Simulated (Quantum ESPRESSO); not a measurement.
# Magnetic state of FePt3 (Isoferroplatinum) from several starts, part 2 of 2

Wanted: the moments of FePt3 (Isoferroplatinum) and the energy of each order that was tried.

Quantum ESPRESSO 7.5; LDA; plane waves with GBRV 1.5 LDA potentials, no spin-orbit coupling.

So far, absolute magnetization (μB): step 2 (start 1: ferro +) 4.15.

## 4. Start 3: antiferro q=(0,0,1/2) +−

This order needs a doubled cell of 8 atoms.

pw.in

```
&CONTROL
  calculation = 'scf'
  prefix = 'pwscf'
  outdir = './tmp'
  pseudo_dir = './pseudo'
  disk_io = 'nowf'
/
&SYSTEM
  ibrav = 0
  celldm(1) = 8
  nat = 8
  ntyp = 3
  ecutwfc = 40
  ecutrho = 280
  nbnd = 79
  occupations = 'smearing'
  smearing = 'fd'
  degauss = 0.00734986
  nspin = 2
  starting_magnetization(1) = 0.175
  starting_magnetization(2) = -0.175
  starting_magnetization(3) = 0
/
&ELECTRONS
  conv_thr = 1.6d-08
  electron_maxstep = 150
  mixing_beta = 0.3
/
ATOMIC_SPECIES
Fe1    55.8450 fe_lda_v1.5.uspp.F.UPF
Fe2    55.8450 fe_lda_v1.5.uspp.F.UPF
Pt    195.0840 pt_lda_v1.4.uspp.F.UPF
CELL_PARAMETERS alat
   0.9127377181942    0.0000000000000    0.0000000000000
   0.0000000000000    0.9127377181942    0.0000000000000
   0.0000000000000    0.0000000000000    1.8254754363885
ATOMIC_POSITIONS crystal
Fe1     0.0000000000    0.0000000000    0.0000000000
Fe2     0.0000000000    0.0000000000    0.5000000000
Pt      0.0000000000    0.5000000000    0.2500000000
Pt      0.0000000000    0.5000000000    0.7500000000
Pt      0.5000000000    0.0000000000    0.2500000000
Pt      0.5000000000    0.0000000000    0.7500000000
Pt      0.5000000000    0.5000000000    0.0000000000
Pt      0.5000000000    0.5000000000    0.5000000000
K_POINTS automatic
8 8 4 0 0 0
```

Started as:

```bash
$ OMP_NUM_THREADS=1 mpirun -n 4 pw.x -nk 4 -in pw.in > pw.out
```

What it wrote:

```text
     [... lines left out ...]
Program PWSCF v.7.5 starts
     [... lines left out ...]
     number of atoms/cell      =            8
     [... lines left out ...]
     number of electrons       =       128.00
     number of Kohn-Sham states=           79
     kinetic-energy cutoff     =      40.0000  Ry
     charge density cutoff     =     280.0000  Ry
     scf convergence threshold =      1.6E-08
     [... lines left out ...]
     16 Sym. Ops., with inversion, found
     [... lines left out ...]
     number of k points=    45  Fermi-Dirac smearing, width (Ry)=  0.0073
     [... lines left out ...]
     iteration # 21     ecut=    40.00 Ry     beta= 0.30
     [... lines left out ...]
     Magnetic moment per site  (integrated on atomic sphere of radius R)
     atom   1 (R=0.266)  charge= 14.7788  magn=  3.2012
     atom   2 (R=0.266)  charge= 14.7788  magn= -3.2012
     atom   3 (R=0.266)  charge= 13.9659  magn= -0.0000
     atom   4 (R=0.266)  charge= 13.9659  magn= -0.0000
     atom   5 (R=0.266)  charge= 13.9659  magn= -0.0000
     atom   6 (R=0.266)  charge= 13.9659  magn= -0.0000
     atom   7 (R=0.266)  charge= 13.9689  magn=  0.1417
     atom   8 (R=0.266)  charge= 13.9689  magn= -0.1418
     [... lines left out ...]
     the Fermi energy is    21.1500 ev
!    total energy              =   -1765.54676831 Ry
     estimated scf accuracy    <          3.6E-09 Ry
     smearing contrib. (-TS)   =      -0.01835163 Ry
     [... lines left out ...]
     total magnetization       =    -0.00 Bohr mag/cell
     absolute magnetization    =     7.06 Bohr mag/cell
     convergence has been achieved in  21 iterations
```

Wall time 3.9 min (4 MPI ranks of Arm Neoverse V1, shared host); peak memory 1 GiB.

Spin moment in the atom's sphere by atom:

```tsv
atom	spin moment in the atom's sphere (μB)
Fe1	3.20
Fe2	-3.20
Pt3	0.00
Pt4	0.00
Pt5	0.00
Pt6	0.00
Pt7	0.14
Pt8	-0.14
```

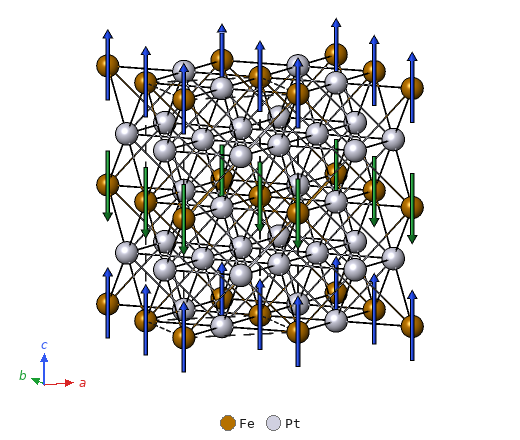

Spin moment in the atom's sphere as arrows, the longest 3.20 μB. Up and down stand for the sign. Arrows give size and sign along the axis of quantisation, drawn up and down the page. The two directions have two colours. 2×2×1 cells are drawn. Some periodic images of atoms are drawn too.

Numbers from this step:

* smearing term TS: 0.2497 eV
* magnetization: 0 μB
* absolute magnetization: 7.06 μB
* final state: antiferromagnetic

## 5. Start 4: no spin polarisation

pw.in

```
&CONTROL
  calculation = 'scf'
  prefix = 'pwscf'
  outdir = './tmp'
  pseudo_dir = './pseudo'
  disk_io = 'nowf'
/
&SYSTEM
  ibrav = 0
  celldm(1) = 8
  nat = 4
  ntyp = 2
  ecutwfc = 40
  ecutrho = 280
  nbnd = 42
  occupations = 'smearing'
  smearing = 'fd'
  degauss = 0.00734986
/
&ELECTRONS
  conv_thr = 8d-09
  electron_maxstep = 150
  mixing_beta = 0.3
/
ATOMIC_SPECIES
Fe     55.8450 fe_lda_v1.5.uspp.F.UPF
Pt    195.0840 pt_lda_v1.4.uspp.F.UPF
CELL_PARAMETERS alat
   0.9127377181942    0.0000000000000    0.0000000000000
   0.0000000000000    0.9127377181942    0.0000000000000
   0.0000000000000    0.0000000000000    0.9127377181942
ATOMIC_POSITIONS crystal
Fe      0.0000000000    0.0000000000    0.0000000000
Pt      0.0000000000    0.5000000000    0.5000000000
Pt      0.5000000000    0.0000000000    0.5000000000
Pt      0.5000000000    0.5000000000    0.0000000000
K_POINTS automatic
8 8 8 0 0 0
```

What it wrote:

```text
     [... lines left out ...]
Program PWSCF v.7.5 starts
     [... lines left out ...]
     number of atoms/cell      =            4
     [... lines left out ...]
     number of electrons       =        64.00
     number of Kohn-Sham states=           42
     kinetic-energy cutoff     =      40.0000  Ry
     charge density cutoff     =     280.0000  Ry
     scf convergence threshold =      8.0E-09
     [... lines left out ...]
     48 Sym. Ops., with inversion, found
     [... lines left out ...]
     number of k points=    35  Fermi-Dirac smearing, width (Ry)=  0.0073
     [... lines left out ...]
     iteration # 20     ecut=    40.00 Ry     beta= 0.30
     [... lines left out ...]
     the Fermi energy is    21.0005 ev
!    total energy              =    -882.70681718 Ry
     estimated scf accuracy    <          1.8E-10 Ry
     smearing contrib. (-TS)   =      -0.02069751 Ry
     [... lines left out ...]
     convergence has been achieved in  20 iterations
```

Wall time 20 s (4 MPI ranks); peak memory 0.42 GiB; 78 s of CPU time.

Numbers from this step:

| Property | Result |
| --- | --- |
| smearing term TS | 0.2816 eV |
| final state | non-magnetic (no spin polarisation) |

## 6. Energies of the orders

An order is kept where moments of 0.15 μB or more survive with the typed signs; meshes match where a doubled cell samples the same k points as the first cell.

Orders:

```tsv
start	final state	typed order kept	energy over the lowest (meV a seeded atom)	largest site moment (μB)	net moment (μB a cell of the first run)	mesh matched	CPU time (s)
ferro +	ferromagnetic	yes	89.71	3.145	4.025	yes	136.1
antiferro q=(0,1/2,1/2) +-	antiferromagnetic	yes	0	3.184	0	yes	1051
antiferro q=(0,0,1/2) +-	antiferromagnetic	yes	19.12	3.201	0	yes	944.6
no spin polarisation	non-magnetic	-	924.8	0	0	yes	78.3
```

## 7. Energy mapping

E = −Σ J e·e over ordered pairs of unit vectors, so each pair counts twice. As many shells are taken as there are differences of energy, so the couplings are solved for and no residual tests the model; further shells are folded in, and shells whose pairs keep their relative signs in all orders cancel and are not probed. Couplings from the energies:

```tsv
pair	distance (Å)	neighbours an atom	J (meV)
Fe-Fe	3.864	6	-4.78
Fe-Fe	5.465	12	-3.217
```

## 8. Results

| Item | Value |
| --- | --- |
| lowest state found | antiferromagnetic (from antiferro q=(0,1/2,1/2) +-) |
| largest site moment | 3.18 μB |
| next state with moments | antiferromagnetic, 19.1 meV a seeded atom higher |
| state without moments | 925 meV a seeded atom higher |
| J of the weightiest shell (Fe-Fe, 5.46 Å; E = −Σ J e·e, ordered pairs) | -3.22 meV |

In words: Forming the moments gains more than four times the spread of the orders, as local moments do. The smearing terms TS of the orders run from 115 to 154 meV a seeded atom, so the differences would change at a smaller width: an order with a larger TS is lowered more by the smearing. The largest moment changes by 1.8 % between the kept orders, as for well localised moments. This is the lowest of 4 collinear or spinless starts, no proof of the ground state. Energies are free energies at an electronic temperature of 1160 K, which lowers moments and differences where the moments are itinerant.

[Logs and program files are shortened in this print: banners, set-up blocks, solver, clock and traceback lines can be left out without a mark of their own.]

[Logs are printed without paths, hosts, clocks, repeated set-up lines and the standing remarks that a program may print on its own settings, such as how far it seeks lower states.]

[Hosts, paths, dates, database ids (printed as entryN), source tags and the programs' standing remarks are cut or masked in the printed files.]

[Where a cell is said to come from a database of computed structures, the database is the Materials Project.]
